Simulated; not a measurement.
# Bands of WTe₂ along high-symmetry lines

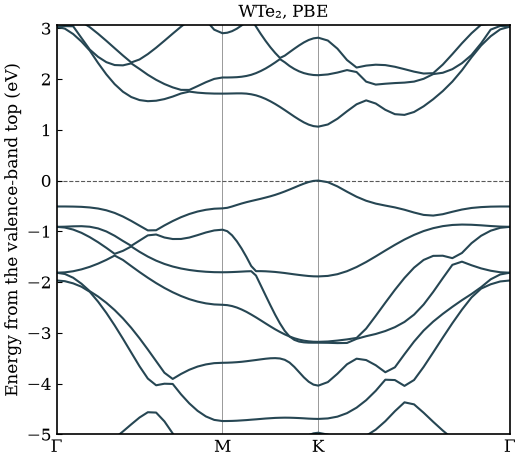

A single layer of WTe₂ with an oblique cell, 3.6 Å from its lowest to its highest nuclei; a = 3.558 Å and b = 6.163 Å in the plane at 30.0°. These bands were calculated with the PBE functional (a plane-wave cutoff of 420 eV and 15 × 15 × 1 k-points). Zero is the top of the valence band.

Both band edges lie at K on this path. The gap is 1.06 eV and direct on this path, to within 0.01 eV. PBE as a rule gives too small a gap, so the measured one is probably larger. Spin–orbit coupling is left out.

| point | highest filled (eV) | lowest empty (eV) | difference (eV) |
| --- | --- | --- | --- |
| Γ | −0.51 | 3.03 | 3.54 |
| M | −0.55 | 1.71 | 2.26 |
| K | 0.00 | 1.06 | 1.06 |

The run (SCF and bands, PBE, Te2W, 3 atoms, k-mesh 15×15×1, cutoff 420 eV) took 6.9 s on 4 threads of Arm Neoverse V2, shared host.
